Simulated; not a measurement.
Single-point calculation, with input and output: NiTe$_{2}$

- system: NiTe$_{2}$ (P-3m1, 3 atoms in the cell)
- method: DFT, PBE, dispersion d3bj, plane waves, PAW, no spin polarisation

The structure derives from an entry of the Crystallography Open Database. Figures and captions count atoms from 1; the log counts them from 0 in places.

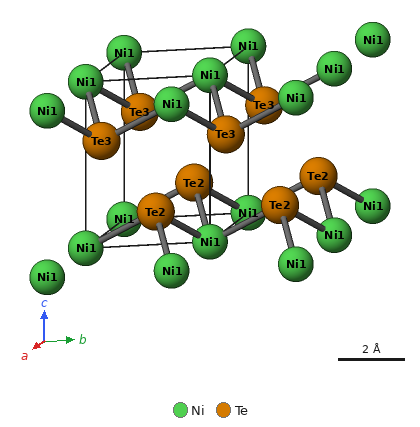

Figure 1. The structure as given in the input (ball-and-stick view of the cell of the calculation, repeated 2 × 2 × 1, seen at an oblique angle; atoms are numbered from 1 in the order of the input). Near neighbours in the crystal (not all of them lie inside the picture): Ni has 6 Te at 2.59 Å; Te has 3 Ni at 2.59 Å.

### Key numbers

- outcome: converged
- space group (tolerance 0.01 Å): P-3m1 (164)
- electrons treated: 50
- free energy: −19801.7687 eV
- Fermi energy: 12.566 eV
- gap on the k-point mesh: none (metallic)
- pressure: −1.70 GPa
- largest force (length of the vector): 0.002 eV/Å
- hardware: 1 thread of Arm Neoverse V1, 24 GiB of memory available, shared host
- wall time: 30 s
- peak memory: 0.53 GiB

Settings chosen away from the usual ones: basis.ecutwfc set to 550 eV (from 420); scf.initial_density.chi_scale set to 0.1. The run has no spin polarisation, so a magnetic state may lie lower.

### Input
```yaml
crystal:
  lattice:
    - [3.8642571054, 0.0, 0.0]
    - [-1.9321285527, 3.34654482, 0.0]
    - [0.0, 0.0, 5.2066408593]
  atoms:
    - { symbol: Ni, position: [0.0, 0.0, 0.0] }
    - { symbol: Te, position: [0.3333333333, 0.6666666667, 0.2519051013] }
    - { symbol: Te, position: [0.6666666667, 0.3333333333, 0.7480948987] }
basis:
  ecutwfc: "550 eV"
kpoints:
  mp_grid: { grid: [12, 12, 8] }
hamiltonian:
  xc: pbe
  dispersion: d3bj
scf:
  occupations: { method: gaussian, width: 0.1 }
  initial_density: { chi_scale: 0.1 }
output:
  forces: true
  eigenvalues: true
  stress: true
```

Launch command:
```bash
dft run input.yaml --threads 1 --pin off --max-ram 2560MiB --backend cpu --events-out ev --progress --plain --runs-dir out
```

### Log
```
Engine: dft, aarch64-unknown-linux-gnu
Pseudopotentials: kind: paw
Pseudopotential: Ni, paw, valence charge 18, recommended cutoff 420 eV (normal), Ni.paw
Pseudopotential: Te, paw, valence charge 16, recommended cutoff 420 eV (normal), Te.paw
Functional definition: PBE
  parameter kappa = 0.804
  parameter beta = 0.06672455060314922
  exchange = pbe_x(kappa = kappa, mu = beta*pi^2/3)
  correlation = pbe_c(beta = beta)
Crystal: 3 atoms, lattice volume = 67.332 Å³
Basis set: ecut = 550 eV, 1993 PW (Γ), exchange–correlation on 60×60×80 points (8 copies of the dense FFT grid, shifted against one another)
Bands: 30, of which v1, the nominal top of the filled ones, is band 25 counted from 1 (24 counted from 0)
Symmetry: 12 space group operations
Space group: P-3m1 (ITA 164), of the structure as read, at distance tolerance 4.1e-5 Å
k-points: 131 of 1152
Non-local potential: Ni, projectors of the file, l = 0: 3, l = 1: 2, l = 2: 3, l = 3: 1
Non-local potential: Te, projectors of the file, l = 0: 2, l = 1: 2, l = 2: 2, l = 3: 2
PAW form: soft (Blöchl's): semilocal exchange-correlation on the pseudo side does not see the compensation charge
PAW one-centre angular grid: Ni, 590 points (default); XC on 64 Gauss nodes
PAW one-centre angular grid: Te, 590 points (default); XC on 64 Gauss nodes
Initial density: superposition of atomic densities (chi_scale 0.1, normalization cell, long waves kept (reshape's long-wave potential 0.01 eV rms))
Initial wavefunctions: pseudopotential atomic-orbital guess
Functional: x = pbe(κ = 0.804, μ = 0.2195149727645171), c = pbe(β = 0.06672455060314922)
SCF iter   1: F=—  HF=-19805.856620 eV  |F-HF|=—  |Δ(HF+E_count)|=         —  Δρ=1.97e-1  dr2=2.69e1  ethr=3.10e-3  ⟨swp⟩=6.1  Hψ=15801  notcnv=0
preconditioner: auto → Kerker (q_TF=auto, 2.596 Å⁻¹)  [metal: Δε(μ)=0.041 eV  Ē_g=9.492 eV  σ=0.100 eV  W_gap=0.23  n_scr=22 (ndim 8)  ℏωp=21.2 eV  f_vac=0.002  D(μ)=1.16/eV (n_scr^D=2)]
SCF iter   2: F=—  HF=-19805.945429 eV  |F-HF|=—  |Δ(HF+E_count)|=   8.88e-2  Δρ=2.97e-1  dr2=3.57e1  ethr=3.10e-3  ⟨swp⟩=4.0  Hψ=10637  notcnv=0  defer=87
SCF iter   3: F=—  HF=-19802.405728 eV  |F-HF|=—  |Δ(HF+E_count)|=    3.54e0  Δρ=5.58e-2  dr2=1.29e0  ethr=3.10e-3  ⟨swp⟩=3.3  Hψ=9434  notcnv=0  defer=64
SCF iter   4: F=—  HF=-19801.882086 eV  |F-HF|=—  |Δ(HF+E_count)|=   5.24e-1  Δρ=7.57e-2  dr2=2.83e0  ethr=2.58e-3  ⟨swp⟩=3.0  Hψ=9196  notcnv=0  defer=86
SCF iter   5: F=—  HF=-19801.798996 eV  |F-HF|=—  |Δ(HF+E_count)|=   8.31e-2  Δρ=3.04e-2  dr2=4.61e-1  ethr=2.58e-3  ⟨swp⟩=2.0  Hψ=4415  notcnv=0  defer=86
SCF iter   6: F=—  HF=-19801.767953 eV  |F-HF|=—  |Δ(HF+E_count)|=   3.10e-2  Δρ=2.91e-3  dr2=5.91e-3  ethr=9.21e-4  ⟨swp⟩=2.0  Hψ=5441  notcnv=0  defer=81
SCF iter   7: F=—  HF=-19801.768592 eV  |F-HF|=—  |Δ(HF+E_count)|=   6.39e-4  Δρ=9.02e-4  dr2=9.71e-4  ethr=1.18e-5  ⟨swp⟩=2.0  Hψ=7168  notcnv=0  defer=81
SCF iter   8: F=—  HF=-19801.768824 eV  |F-HF|=—  |Δ(HF+E_count)|=   2.31e-4  Δρ=1.50e-3  dr2=1.62e-3  ethr=1.94e-6  ⟨swp⟩=2.0  Hψ=5069  notcnv=0  defer=81
SCF iter   9: F=—  HF=-19801.768820 eV  |F-HF|=—  |Δ(HF+E_count)|=   3.42e-6  Δρ=1.30e-3  dr2=1.21e-3  ethr=1.94e-6  ⟨swp⟩=1.0  Hψ=3849  notcnv=0  defer=81
SCF iter  10: F=—  HF=-19801.768722 eV  |F-HF|=—  |Δ(HF+E_count)|=   9.79e-5  Δρ=1.32e-4  dr2=1.21e-5  ethr=1.94e-6  ⟨swp⟩=1.0  Hψ=3849  notcnv=0  defer=81
SCF iter  11: F=—  HF=-19801.768731 eV  |F-HF|=—  |Δ(HF+E_count)|=   8.58e-6  Δρ=6.26e-5  dr2=2.93e-6  ethr=2.43e-8  ⟨swp⟩=2.0  Hψ=4972  notcnv=0  defer=81
SCF iter  12: F=—  HF=-19801.768731 eV  |F-HF|=—  |Δ(HF+E_count)|=   9.83e-8  Δρ=1.13e-5  dr2=1.04e-7  ethr=5.86e-9  ⟨swp⟩=1.5  Hψ=4091  notcnv=0  defer=81
SCF iter  13: F=-19801.768731 eV  HF=-19801.768731 eV  |F-HF|=1.21e-9  |Δ(HF+E_count)|=   1.88e-8  Δρ=3.00e-6  dr2=7.60e-9  ethr=2.00e-10  ⟨swp⟩=8.6  Hψ=17165  notcnv=0
SCF 1 converged in 13 iterations: F = -19801.768731 eV  dr2 = 7.60e-9
  greatest PAW one-centre occupation: 1.001 electrons in one spin orbital (limit 2), on the Ni atom at site 0 (counted from 0), in its partial waves of l = 1
```

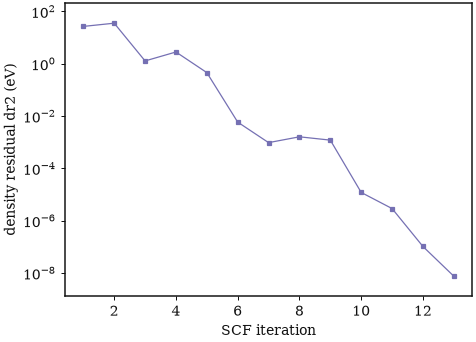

Figure 2. Convergence of the self-consistent field: density residual dr2 against the SCF iteration. The residual comes down, with one marked jump up, by a factor of about 2, at step 4.

```
SCF converged after 13 iterations
Free energy (F): -19801.768731 eV
Harris-Foulkes:  -19801.768731 eV  (|F-HF|=1.21e-9)
Internal energy: -19801.758771 eV  (E = F + TS)
E sigma→0 (E₀):  -19801.763751 eV
Entropy (-TS):   -0.009959 eV (-3.320 meV/atom)
Fermi energy:    12.565926 eV
--- Per-component energies (eV) ---
  E_band       = -805.308914
  E_kinetic    = 646.262978
  E_local      = -6933.191614  (includes V_loc(G=0)·N_el)
  E_nonlocal   = 18.241494
  E_hartree    = 3536.942925
  E_xc         = -334.079669
  E_vxc        = -318.659865  (∫ρ·V_xc dr)
  E_paw        = -10958.013355  (= ΣΔE_a)
  E_vpaw       = -1291.849086  (= ΣTr[D̂ρ^β])
  E_aug_tail   = 0.000276  (compensation charges beyond the density's cutoff)
  E_ewald      = -5776.440328
  E_disp       = -1.481478  (pairwise vdW)
  E_smearing   = -0.009959  (= −TS)
  E_closure    = -0.000000  (closes the sum)
  Σ components = -19801.768731   (vs F -19801.768731, Δ=0.00e0)
--- Forces (eV/Å), atoms counted from 1 ---
  atom   1  Ni    -0.00000000    -0.00000000     0.00000000
  atom   2  Te     0.00000000     0.00000000     0.00240825
  atom   3  Te    -0.00000000     0.00000000    -0.00240825
  max |Σ_I F_I| component: 5.26e-31 eV/Å
--- Stress (GPa, compression-positive) ---
       -1.714136       0.000000       0.000000
        0.000000      -1.714136       0.000000
       -0.000000       0.000000      -1.679565
  P = ⅓ Tr σ = -1.7026 GPa (-17.026 kbar)
--- Band table (eV; the first three rows and the last of 131) ---
  k-point 0: bands = ["-90.9183", "-51.3404", "-51.3404", "-51.2921", "-24.7388", "-24.7388", "-24.7377", "-24.7339", "-24.7135", "-24.7135", "-24.6962", "-24.6962", "-24.6959", "-24.6959", "-1.2940", "2.1894", "6.4243", "8.9331", "8.9331", "10.4219", "10.4219", "10.8922", "12.8129", "12.8129", "13.4194", "13.4194", "14.9729", "16.0307", "17.9935", "19.0070"]
  k-point 1: bands = ["-90.9183", "-51.3404", "-51.3404", "-51.2921", "-24.7381", "-24.7381", "-24.7376", "-24.7340", "-24.7149", "-24.7149", "-24.6965", "-24.6965", "-24.6948", "-24.6948", "-1.2194", "1.9161", "6.8075", "8.9500", "8.9500", "10.4191", "10.4191", "10.8936", "12.6737", "12.6737", "13.5824", "13.5824", "14.5455", "16.1362", "18.1581", "18.7902"]
  k-point 2: bands = ["-90.9183", "-51.3404", "-51.3404", "-51.2922", "-24.7372", "-24.7360", "-24.7360", "-24.7344", "-24.7186", "-24.7186", "-24.6964", "-24.6964", "-24.6935", "-24.6935", "-0.9999", "1.3098", "7.7272", "8.9920", "8.9920", "10.4128", "10.4128", "10.8939", "12.4478", "12.4478", "13.5651", "13.8717", "13.8717", "16.4448", "18.3698", "18.3698"]
  k-point 130: bands = ["-90.9183", "-51.3408", "-51.3408", "-51.2921", "-24.7401", "-24.7401", "-24.7280", "-24.7277", "-24.7194", "-24.7194", "-24.6929", "-24.6924", "-24.6924", "-24.6915", "1.4168", "1.4168", "7.0285", "7.0285", "7.4329", "8.6057", "10.0803", "10.0803", "10.5609", "10.8271", "10.8271", "14.7798", "14.7798", "19.5314", "19.5314", "19.7840"]
```

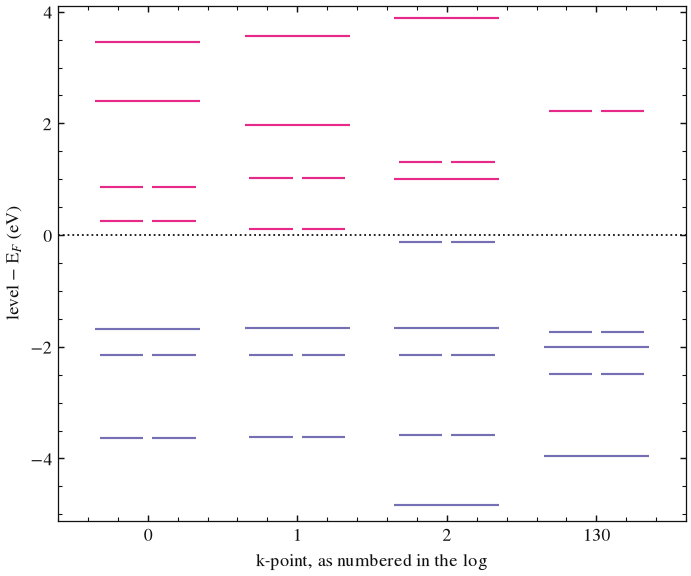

Figure 3. Kohn–Sham levels near the Fermi level (dotted) at the few k-points that the log prints; levels within 0.02 eV of each other stand side by side. The system is metallic on the full mesh.
